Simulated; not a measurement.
**Si_Zr (+1) in a 96-atom cell of ZrO2 (P2_1/c)**

How does the lattice of ZrO2 (P2_1/c) respond to Si_Zr at charge +1, and which states lie at the filling edge? The model is a cell of 96 host atoms with 1 Zr taken out and 1 Si put in.

Method: plane-wave PAW DFT, r2SCAN; relaxation and single points of a defect supercell at fixed charge in a uniform background.

## (1) The starting structure

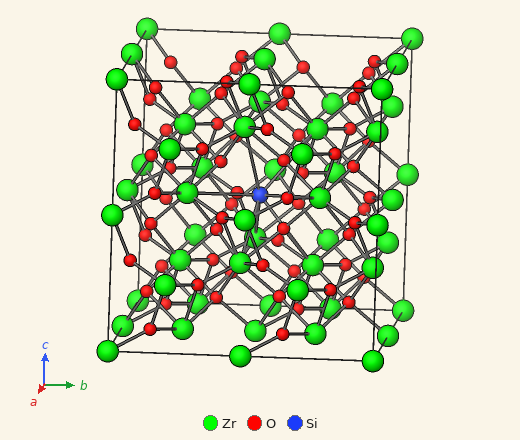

The cell as given, slightly off an axis (zirconium green, oxygen red, silicon blue). Bonds to atoms that aren't drawn are left out. Some periodic images of atoms are drawn too.

The cell holds 96 atoms: 31 Zr, 64 O and 1 Si. Its edges and angles: a = 10.304 Å, b = 10.454 Å, c = 10.658 Å, α = 90.0°, β = 99.4°, γ = 90.0°. It derives from ZrO2 (space group P2_1/c). Nearest the centre at fractional (0.638, 0.521, 0.605): Si88 at 0.00 Å, O90 at 2.05 Å, O24 at 2.07 Å, O68 at 2.15 Å, O77 at 2.16 Å, O91 at 2.17 Å, O93 at 2.26 Å, O58 at 2.27 Å. The cell carries charge +1.

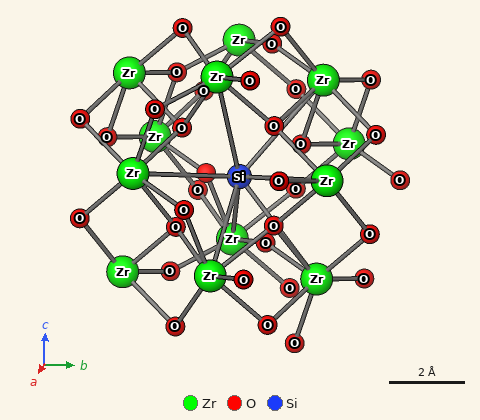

The atoms within 5 Å of the centre.

Screening for the image-charge correction: ε∞ = principal values (4.99, 5.46, 5.48), ε0 = principal values (17.55, 22.75, 24.92), computed on the host (DFPT, PBEsol, on the r2SCAN cell), and a cell off the functional's own equilibrium shifts the ionic part.

The cell's shortest repeat is 10.3 Å.

The total moment is held at 1 μB.

## (2) Relaxing the atoms, r2SCAN

Each atom starts 0.05 Å or so off its site in a random direction. Forces are taken at one point at (¼, ¼, ¼). The cell holds 1 electron fewer than the neutral one, with a uniform background that keeps it neutral on the whole. The electron count is odd, so at least one spin is unpaired; this run locks the moment at 1 μB.

The input, qp1_M1.relax/input.yaml:

```yaml
crystal:
  lattice:
    - [10.30448712, 0.0, 0.00352834]
    - [0.0, 10.45403705, 0.0]
    - [-1.74354127, 0.0, 10.51483505]
  atoms:
    - { symbol: Zr, position: [0.36192815, 0.47894413, 0.39512011] }
    - { symbol: Zr, position: [0.36192815, 0.27105587, 0.14512011] }
[... 7 atom lines left out ...]
    - { symbol: O, position: [0.22480158, 0.37131398, 0.48895345] }
    - { symbol: O, position: [0.4653976, 0.33315554, 0.32798761] }
[... 1 atom line left out ...]
    - { symbol: Zr, position: [0.36192815, 0.47894413, 0.89512011] }
    - { symbol: Zr, position: [0.36192815, 0.27105587, 0.64512011] }
[... 8 atom lines left out ...]
    - { symbol: O, position: [0.4653976, 0.33315554, 0.82798761] }
    - { symbol: O, position: [0.4653976, 0.41684446, 0.57798761] }
[... 4 atom lines left out ...]
    - { symbol: O, position: [0.0346024, 0.58315554, 0.42201239] }
[... 3 atom lines left out ...]
    - { symbol: O, position: [0.27519842, 0.62131398, 0.26104655] }
[... 1 atom line left out ...]
    - { symbol: O, position: [0.4653976, 0.83315554, 0.32798761] }
[... 2 atom lines left out ...]
    - { symbol: Zr, position: [0.36192815, 0.77105587, 0.64512011] }
[... 2 atom lines left out ...]
    - { symbol: O, position: [0.0346024, 0.58315554, 0.92201239] }
    - { symbol: O, position: [0.0346024, 0.66684446, 0.67201239] }
    - { symbol: O, position: [0.27519842, 0.62868602, 0.51104655] }
[... 1 atom line left out ...]
    - { symbol: O, position: [0.27519842, 0.62131398, 0.76104655] }
[... 1 atom line left out ...]
    - { symbol: O, position: [0.4653976, 0.83315554, 0.82798761] }
    - { symbol: O, position: [0.4653976, 0.91684446, 0.57798761] }
    - { symbol: Zr, position: [0.86192815, 0.47894413, 0.39512011] }
[... 1 atom line left out ...]
    - { symbol: Zr, position: [0.63807185, 0.22894413, 0.35487989] }
[... 4 atom lines left out ...]
    - { symbol: O, position: [0.72480158, 0.37868602, 0.23895345] }
[... 1 atom line left out ...]
    - { symbol: O, position: [0.72480158, 0.37131398, 0.48895345] }
[... 2 atom lines left out ...]
    - { symbol: Zr, position: [0.86192815, 0.47894413, 0.89512011] }
    - { symbol: Zr, position: [0.86192815, 0.27105587, 0.64512011] }
    - { symbol: Zr, position: [0.63807185, 0.22894413, 0.85487989] }
[... 2 atom lines left out ...]
    - { symbol: O, position: [0.5346024, 0.16684446, 0.67201239] }
    - { symbol: O, position: [0.77519842, 0.12868602, 0.51104655] }
    - { symbol: O, position: [0.72480158, 0.37868602, 0.73895345] }
    - { symbol: O, position: [0.77519842, 0.12131398, 0.76104655] }
    - { symbol: O, position: [0.72480158, 0.37131398, 0.98895345] }
    - { symbol: O, position: [0.9653976, 0.33315554, 0.82798761] }
    - { symbol: O, position: [0.9653976, 0.41684446, 0.57798761] }
[... 2 atom lines left out ...]
    - { symbol: Zr, position: [0.63807185, 0.72894413, 0.35487989] }
[... 1 atom line left out ...]
    - { symbol: O, position: [0.5346024, 0.58315554, 0.42201239] }
    - { symbol: O, position: [0.5346024, 0.66684446, 0.17201239] }
    - { symbol: O, position: [0.77519842, 0.62868602, 0.01104655] }
[... 1 atom line left out ...]
    - { symbol: O, position: [0.77519842, 0.62131398, 0.26104655] }
    - { symbol: O, position: [0.72480158, 0.87131398, 0.48895345] }
[... 3 atom lines left out ...]
    - { symbol: Zr, position: [0.86192815, 0.77105587, 0.64512011] }
    - { symbol: Zr, position: [0.63807185, 0.72894413, 0.85487989] }
    - { symbol: Si, position: [0.63807185, 0.52105587, 0.60487989] }
    - { symbol: O, position: [0.5346024, 0.58315554, 0.92201239] }
    - { symbol: O, position: [0.5346024, 0.66684446, 0.67201239] }
    - { symbol: O, position: [0.77519842, 0.62868602, 0.51104655] }
    - { symbol: O, position: [0.72480158, 0.87868602, 0.73895345] }
    - { symbol: O, position: [0.77519842, 0.62131398, 0.76104655] }
[... 2 atom lines left out ...]
    - { symbol: O, position: [0.9653976, 0.91684446, 0.57798761] }
  host:
    repeats: [2, 2, 2]
    atoms:
      - { symbol: Zr, position: [0.7238563, 0.95788826, 0.79024022] }
      - { symbol: Zr, position: [0.7238563, 0.54211174, 0.29024022] }
      # ... 10 more atoms of the perfect host
total_charge: 1
basis:
  ecutwfc: 500
  xc_grid: 2
hamiltonian:
  xc: r2scan
  pseudopotentials: { kind: paw, paw: { folder: soft_1 } }
kpoints:
  mp_grid: { grid: [1, 1, 1], shift: [0.25, 0.25, 0.25] }
magnetization:
  spin_polarized: true
  initial_magnetization: 1
  spin_locking: { lock_magnetization: hard }
scf:
  occupations: { method: fixed }
  max_iter: 100
output:
  forces: true
  charged_corrections:
    epsilon: [[5.41, 0.0, 0.17], [0.0, 5.46, 0.0], [0.17, 0.0, 5.06]]
    static_epsilon: [[24.57, 0.0, 1.56], [0.0, 22.75, 0.0], [1.56, 0.0, 17.9]]
    defect_position: [0.638072, 0.521056, 0.60488]
relax:
  f_tol: 0.02
  max_steps: 80
  random_displacement: { amplitude: 0.05, seed: 938 }
checkpoint:
  write: "../qp1_M1.relax.run"
  compress: false
  write_wavefunctions: true
  write_every: 100000
```

Started as:

```
$ dft run input.yaml --threads 8 --pin off --max-ram 15073MiB --backend cpu --events-out ev --progress --plain --runs-dir out
```

Numbers of over 12 decimals in the logs are rounded to 6 here.

Output:

```text
[... repeated set-up lines and file paths are left out, and long positions are rounded to six places ...]
Warning: This run holds its total moment fixed (magnetization.spin_locking.lock_magnetization: hard) and mixes its density by anderson or broyden (scf.mixing.algorithm, typed or taken by auto). [...]
Engine: dft, aarch64-unknown-linux-gnu
Pseudopotentials: kind: paw
Pseudopotential: Zr, paw, valence charge 12, recommended cutoff 500 eV (meta_gga), soft_1/Zr.paw
Pseudopotential: O, paw, valence charge 6, recommended cutoff 500 eV (meta_gga), soft_1/O.paw
Pseudopotential: Si, paw, valence charge 4, recommended cutoff 500 eV (meta_gga), soft_1/Si.paw
Functional definition: r2SCAN
  parameter k0 = 0.174
  parameter k1 = 0.065
  parameter a1 = 4.9479
  exchange = r2scan_x(k0 = k0, k1 = k1, a1 = a1)
  correlation = r2scan_c
Crystal: 96 atoms, lattice volume = 1132.759 Å³
Basis set: ecut = 500 eV, 28759 PW (Γ), exchange–correlation on 160×160×160 points (8 copies of the dense FFT grid, shifted against one another)
Bands: 476, of which v1, the nominal top of the filled ones, is band 380 counted from 1 (379 counted from 0)
Symmetry: 1 space group operations
k-points: 1
Non-local potential: Zr, projectors of the file, l = 0: 3, l = 1: 2, l = 2: 2, l = 3: 1
Non-local potential: O, projectors of the file, l = 0: 2, l = 1: 2, l = 2: 1
Non-local potential: Si, projectors of the file, l = 0: 2, l = 1: 2, l = 2: 1
PAW form: soft (Blöchl's): semilocal exchange-correlation on the pseudo side does not see the compensation charge
PAW frozen core: Zr, regenerated for the run's functional (the file was generated under x = pbe(κ = 0.804, μ = 0.219515), c = pbe(β = 0.066725))
PAW frozen core: O, regenerated for the run's functional (the file was generated under x = pbe(κ = 0.804, μ = 0.219515), c = pbe(β = 0.066725))
PAW frozen core: Si, regenerated for the run's functional (the file was generated under x = pbe(κ = 0.804, μ = 0.219515), c = pbe(β = 0.066725))
PAW one-centre angular grid: Zr, 590 points (default); XC on 160 Gauss nodes
PAW one-centre angular grid: O, 302 points (default); XC on 160 Gauss nodes
PAW one-centre angular grid: Si, 302 points (default); XC on 160 Gauss nodes
Initial density: superposition of atomic densities (chi_scale 0.1, normalization cell, long waves kept (reshape's long-wave potential 0.33 eV rms))
Starting moments: Σ|m| = 1 μB on 96 of 96 sites
Initial wavefunctions: pseudopotential atomic-orbital guess
Functional: x = r2scan, c = r2scan; τ floored in thin density (d = 2e-4 eV/Å³)
SCF iter   1: F=—  HF=-167271.688056 eV  |F-HF|=—  |Δ(HF+E_count)|=         —  Δρ=3.65e-2 (↑3.29e-2 ↓3.65e-2)  dr2=7.36e1  dr2_τ=2.20e0  dr2_m=4.86e-1  M=1.000 μB ∫|m|=1.093 μB  β_m=1.20  ethr=3.10e-3  ⟨swp⟩=4.0  Hψ=2586  notcnv=0  defer=184
preconditioner: auto → Resta (q_TF=auto, 2.552 Å⁻¹)  ε∞=3.7  [insulator: Δε(μ)=0.294 eV  Ē_g=17.684 eV  n_scr=316 (ndim 8)  ℏωp=29.1 eV  f_vac=0.000  ε∞_Penn≈3.7]
spin=Collinear: Resta preconditioning applied to the charge; magnetization (m = ρ↑ − ρ↓) channel mixes plain (no charge-response kernel on spin).
SCF iter   2: F=—  HF=-167266.825176 eV  |F-HF|=—  |Δ(HF+E_count)|=    4.86e0  Δρ=2.25e-2 (↑2.25e-2 ↓2.22e-2)  dr2=2.75e1  dr2_τ=2.98e-1  dr2_m=2.67e-2  M=1.000 μB ∫|m|=1.173 μB  β_m=1.20  ethr=3.10e-3  ⟨swp⟩=3.5  Hψ=1512  notcnv=0  defer=185  κ⁻¹=1.0e0(r=1)
SCF iter   3: F=—  HF=-167268.295463 eV  |F-HF|=—  |Δ(HF+E_count)|=    1.47e0  Δρ=1.81e-2 (↑1.36e-2 ↓1.81e-2)  dr2=9.35e0  dr2_τ=1.26e-1  dr2_m=2.95e-1  M=1.000 μB ∫|m|=1.406 μB  β_m=1.20  ethr=3.10e-3  ⟨swp⟩=4.0  Hψ=1473  notcnv=0  defer=187  κ⁻¹=1.1e-1(r=2)
SCF iter   4: F=—  HF=-167268.272900 eV  |F-HF|=—  |Δ(HF+E_count)|=   2.26e-2  Δρ=1.24e-2 (↑1.03e-2 ↓1.24e-2)  dr2=4.62e0  dr2_τ=7.91e-2  dr2_m=1.95e-1  M=1.000 μB ∫|m|=1.371 μB  β_m=1.20  ethr=1.23e-3  ⟨swp⟩=3.0  Hψ=1447  notcnv=0  defer=189  κ⁻¹=9.1e-2(r=3)
SCF iter   5: F=—  HF=-167268.460111 eV  |F-HF|=—  |Δ(HF+E_count)|=   1.87e-1  Δρ=7.34e-3 (↑5.91e-3 ↓7.34e-3)  dr2=1.57e0  dr2_τ=2.96e-2  dr2_m=7.63e-2  M=1.000 μB ∫|m|=1.362 μB  β_m=1.20  ethr=6.08e-4  ⟨swp⟩=3.0  Hψ=1159  notcnv=0  defer=189  κ⁻¹=3.8e-2(r=4)
SCF iter   6: F=—  HF=-167268.612453 eV  |F-HF|=—  |Δ(HF+E_count)|=   1.52e-1  Δρ=6.44e-3 (↑3.11e-3 ↓6.44e-3)  dr2=1.30e0  dr2_τ=1.51e-2  dr2_m=8.23e-2  M=1.000 μB ∫|m|=1.399 μB  β_m=1.20  ethr=2.07e-4  ⟨swp⟩=3.0  Hψ=1244  notcnv=0  defer=189  κ⁻¹=6.8e-3(r=5)
SCF iter   7: F=—  HF=-167268.610257 eV  |F-HF|=—  |Δ(HF+E_count)|=   2.20e-3  Δρ=5.30e-3 (↑1.83e-3 ↓5.30e-3)  dr2=7.40e-1  dr2_τ=9.67e-3  dr2_m=6.22e-2  M=1.000 μB ∫|m|=1.377 μB  β_m=1.20  ethr=1.72e-4  ⟨swp⟩=3.0  Hψ=971  notcnv=0  defer=189  κ⁻¹=5.5e-3(r=6)
SCF iter   8: F=—  HF=-167268.596034 eV  |F-HF|=—  |Δ(HF+E_count)|=   1.42e-2  Δρ=3.43e-3 (↑8.44e-4 ↓3.43e-3)  dr2=3.24e-1  dr2_τ=3.53e-3  dr2_m=2.84e-2  M=1.000 μB ∫|m|=1.355 μB  β_m=1.20  ethr=9.75e-5  ⟨swp⟩=3.0  Hψ=1011  notcnv=0  defer=189  κ⁻¹=7.1e-4(r=7)
SCF iter   9: F=—  HF=-167268.613031 eV  |F-HF|=—  |Δ(HF+E_count)|=   1.70e-2  Δρ=5.18e-3 (↑6.39e-4 ↓5.18e-3)  dr2=7.31e-1  dr2_τ=7.63e-3  dr2_m=6.86e-2  M=1.000 μB ∫|m|=1.387 μB  β_m=1.20  ethr=4.27e-5  ⟨swp⟩=2.0  Hψ=789  notcnv=0  defer=189  κ⁻¹=6.3e-4(r=8)
[...]
relax step  18: F+E_penalty+E_count = -167273.64844728 eV  Δ(F+E_penalty+E_count) = -5.550e-8 eV  max|allowed force component| = 1.625e-2 eV/Å  Δτ_max = 0.0000 Å  (3 SCF iters, accepted)
NSCF: frozen V_eff on 1 k-points
the band table was solved once a step of the walk had ended and its energy, with any forces and stress, was formed, with the checks that follow a solve (3948 applications of the Hamiltonian). They found nothing against the state; [...]
iter 1 solved again at ethr=5.16e-12 eV; its pass at ethr=3.10e-3 eV (dr2=3.92e-8 eV) is discarded
SCF iter   1: F=—  HF=-167273.648447 eV  |F-HF|=—  |Δ(HF+E_count)|=         —  Δρ=1.16e-6 (↑9.48e-7 ↓1.16e-6)  dr2=3.92e-8  dr2_τ=6.31e-10  dr2_m=1.21e-9  M=1.000 μB ∫|m|=1.189 μB  β_m=1.20  ethr=5.16e-12  ⟨swp⟩=2.0  Hψ=3381  notcnv=0
SCF iter   2: F=-167273.648447 eV  HF=-167273.648447 eV  |F-HF|=2.56e-9  |Δ(HF+E_count)|=   5.24e-9  Δρ=7.10e-7 (↑6.79e-7 ↓7.10e-7)  dr2=2.06e-8  dr2_τ=1.32e-10  dr2_m=4.76e-11  M=1.000 μB ∫|m|=1.189 μB  ethr=5.16e-12  ⟨swp⟩=3.0  Hψ=1729  notcnv=0
SCF 19 converged in 2 iterations: F = -167273.648447 eV  dr2 = 2.06e-8
NSCF: frozen V_eff on 1 k-points
the band table was solved once a step of the walk had ended and its energy, with any forces and stress, was formed, with the checks that follow a solve (2659 applications of the Hamiltonian). They found nothing against the state; [...]
SCF converged after 2 iterations
Stability not checked: this state was not tested for a lower state beside it, because the mixer in use, unlike msr1, does not test its closes by its own steps (another_mixer; see scf.mixing.algorithm and scf.lower_state_search)
Magnetization: 1.0000 μB (380.0000 up, 379.0000 down)
Absolute magnetization: 1.1895 μB (∫|ρ↑−ρ↓|, with the PAW one-centre terms)
Spin contamination: 0.0074 ħ² per cell (⟨S²⟩ above its minimum at these occupations)
Per-site moments (μB) at R_I (Å): [(-0.00145984, 0.844744), (5.0421037341710863e-5, 0.846521), (9.241636918557605e-6, 0.845192), [... 93 left out ...]
Free energy (F): -167273.648447 eV
Harris-Foulkes:  -167273.648447 eV  (|F-HF|=2.56e-9)
Internal energy: -167273.648447 eV  (E = F + TS)
E sigma→0 (E₀):  -167273.648447 eV
Fermi energy:    9.815845 (↑ 9.787186, ↓ 9.815845) eV
--- Per-component energies (eV) ---
  E_band       = -3646.196989
  E_kinetic    = 20736.130755
  E_local      = -39713.883872  (includes V_loc(G=0)·N_el)
  E_nonlocal   = 5539.791993
  E_hartree    = 13876.773566
  E_xc         = -9274.876553
  E_vxc        = -12942.202044  (∫ρ·V_xc dr)
  E_paw        = -103452.900183  (= ΣΔE_a)
  E_vpaw       = -5810.880196  (= ΣTr[D̂ρ^β])
  E_aug_tail   = 0.017110  (compensation charges beyond the density's cutoff)
  E_vtau       = 791.283490  (kinetic-family band-sum trace: ∫τ·v_τ [+ j·A + Jᵃ·Aᵃ] dr)
  E_ewald      = -54977.473602
  E_core_change = -7.227662  (= ΣΔE_core)
  E_smearing   = -0.000000  (= −TS)
  E_closure    = -0.000000  (closes the sum)
  E_deformation_potential = 19.897483  (in the stress; not in F)
  Σ components = -167273.648447   (vs F -167273.648447, Δ=0.00e0)
--- Forces (eV/Å), atoms counted from 1 ---
  atom   1  Zr    -0.00371568    -0.00152691    -0.00370798
  atom   2  Zr    -0.00145128    -0.00140637     0.00085193
  [... 21 atoms left out ...]
  atom  24  O      0.00592699     0.00336817     0.00642533
  [... 33 atoms left out ...]
  atom  58  O      0.00152845    -0.00280439    -0.00180601
  [... 9 atoms left out ...]
  atom  68  O      0.00351829    -0.00546779     0.00434420
  [... 8 atoms left out ...]
  atom  77  O     -0.00042059     0.00037416     0.00169662
  [... 9 atoms left out ...]
  atom  87  Zr    -0.00187844     0.00345324     0.00453566
  atom  88  Si     0.00823244     0.00863947    -0.01624659
  [... 1 atom left out ...]
  atom  90  O     -0.00916640    -0.00235366    -0.00369145
  atom  91  O     -0.00756471    -0.00629343     0.00557871
  [... 1 atom left out ...]
  atom  93  O     -0.00550725    -0.00071766     0.00318252
  [... 3 atoms left out ...]
  max |Σ_I F_I| component: 7.97e-4 eV/Å
--- Charged-cell corrections in eV (Makov–Payne, q = +1.000 e, ε = [[24.570, 0.000, 1.560], [0.000, 22.750, 0.000], [1.560, 0.000, 17.900]]) ---
  F (periodic)     = -167273.648447  (uncorrected; the corrections below are reported, never added to it)
  E_corr1          = +0.090423  (monopole, q²α_M/2ε̄L, of the cell on which ε is isotropic)
  F Makov-Payne    = -167273.558024  (F + E_corr1; no measured alignment; for a localised charge, not one spread in a band: unchecked)
  no potential alignment in this run, which stands beside a crystal: run the host's input off dft write-host-input, and read the two finished runs by dft place-levels (neither reads a slab, a wire or a sheet, whose cell leaves a vacuum)
--- Band table (eV) ---
  k-point 0 ↑: bands = ["-39.4308", "-39.3104", "-39.3037", "-39.2192", [... 468 left out ...] "17.2801", "17.3300", "17.3758", "17.4103"]
  k-point 0 ↓: bands = ["-39.4348", "-39.3120", "-39.3040", "-39.2193", [... 468 left out ...] "17.2830", "17.3342", "17.3785", "17.4164"]
--- Relaxed structure (18 steps of the walk, 17 accepted, 0 SCFs on fresh bases) ---
  F+E_penalty+E_count = -167273.64844728 eV   max|allowed force component| = 1.625e-2 eV/Å
  atoms:
    - { symbol: Zr, position: [0.361768, 0.478724, 0.392830] }
    - { symbol: Zr, position: [0.359609, 0.269355, 0.143518] }
    [... 21 atoms left out ...]
    - { symbol: O, position: [0.482330, 0.419835, 0.578748] }
    [... 33 atoms left out ...]
    - { symbol: O, position: [0.710392, 0.378125, 0.488064] }
    [... 9 atoms left out ...]
    - { symbol: O, position: [0.722213, 0.417095, 0.715094] }
    [... 8 atoms left out ...]
    - { symbol: O, position: [0.542198, 0.570654, 0.429040] }
    [... 9 atoms left out ...]
    - { symbol: Zr, position: [0.642861, 0.728082, 0.863740] }
    - { symbol: Si, position: [0.631395, 0.501715, 0.576797] }
    [... 1 atom left out ...]
    - { symbol: O, position: [0.560364, 0.628368, 0.665713] }
    - { symbol: O, position: [0.758913, 0.611669, 0.535860] }
    [... 1 atom left out ...]
    - { symbol: O, position: [0.794682, 0.650104, 0.789267] }
    [... 3 atoms left out ...]
```

Elapsed: 15 min, on 8 threads of Arm Neoverse V2, shared host; peak memory 7.5 GiB; 2 h of CPU time.

Step by step:

```csv
step,energy less that of the first step (eV),largest force component (eV/Å)
1,0.0000,2.7785
2,-2.5376,1.4684
3,-3.3764,1.0733
4,-4.1287,1.1831
5,-4.7272,0.5888
6,-4.9515,0.5202
7,-4.9938,0.4219
8,-5.0245,0.3276
9,-5.0465,0.1489
10,-5.0476,0.0833
11,-5.0494,0.0509
12,-5.0481,0.0870
13,-5.0503,0.0323
14,-5.0510,0.0357
15,-5.0517,0.0499
16,-5.0525,0.0317
17,-5.0530,0.0163
18,-5.0530,0.0163
```

Relaxation step 12 was tried and not accepted.

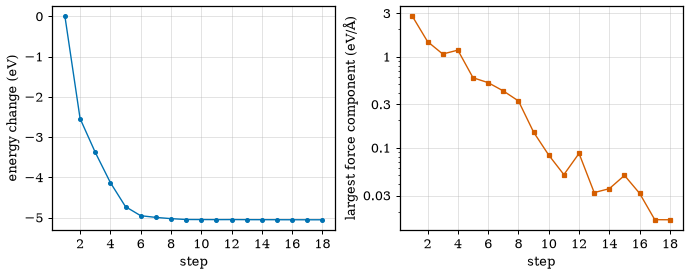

Energy and largest force along the relaxation.

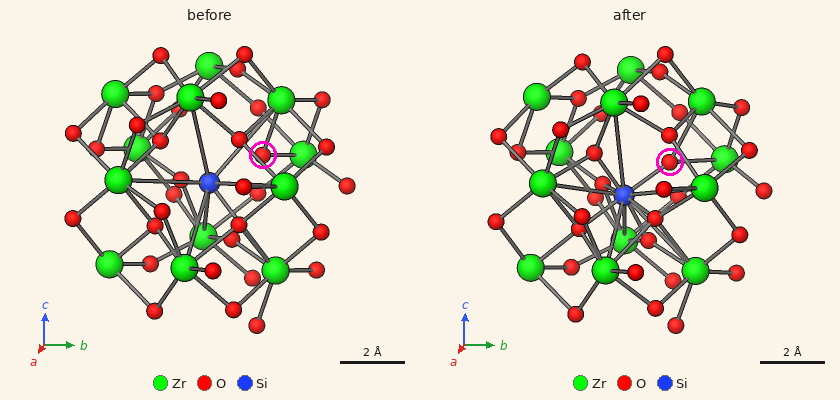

Before and after: the atoms that start within 5 Å of the centre. O90, which moves most, is ringed if it is among them.

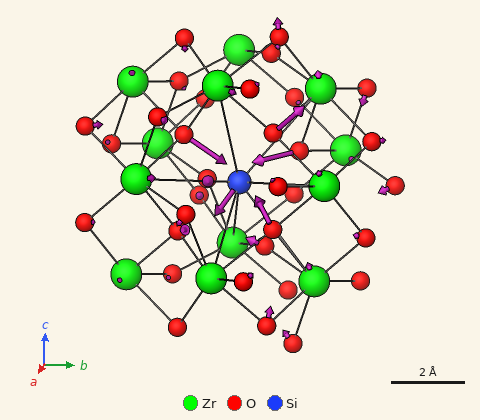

Displacements in the relaxation from the typed sites near the centre, exaggerated, the mean shift taken out; the longest in the cell stands for 0.50 Å.

The atoms that moved most (Å, from the sites as typed, ahead of the random displacement, the mean shift of all atoms taken out):

```csv
atom,dx,dy,dz,length
O90,0.278,-0.405,-0.071,0.496
O68,0.016,0.399,-0.256,0.474
O93,0.153,0.299,0.292,0.445
O91,-0.210,-0.180,0.256,0.377
Si88,-0.019,-0.205,-0.300,0.364
O24,0.174,0.029,0.003,0.177
O77,0.067,-0.133,0.069,0.164
O58,-0.146,0.069,-0.014,0.162
```

The largest force component ends at 0.0163 eV/Å, within the tolerance of 0.02 eV/Å. The energy fell by 5.05 eV, counted from the randomly displaced start.

Neighbours of Si88 at the end:

```csv
atom,distance (Å)
O24,1.762
O77,1.836
O68,1.839
O90,1.848
O91,1.851
O58,1.865
O93,3.020
Zr1,3.137
```

(Part 1 of 2 ends here.)

[Logs are printed without paths, hosts, clocks, repeated set-up lines and the standing remarks that a program may print on its own settings, such as how far it seeks lower states.]

[Hosts, paths, dates, database ids (printed as entryN), source tags and the programs' standing remarks are cut or masked in the printed files.]

[A defect's name tells the site on which it was built; relaxed atoms can leave that site.]

[For some hosts the program warned that the k-mesh of the response run may be too coarse for force constants and the static dielectric constant; such warnings are not shown here.]
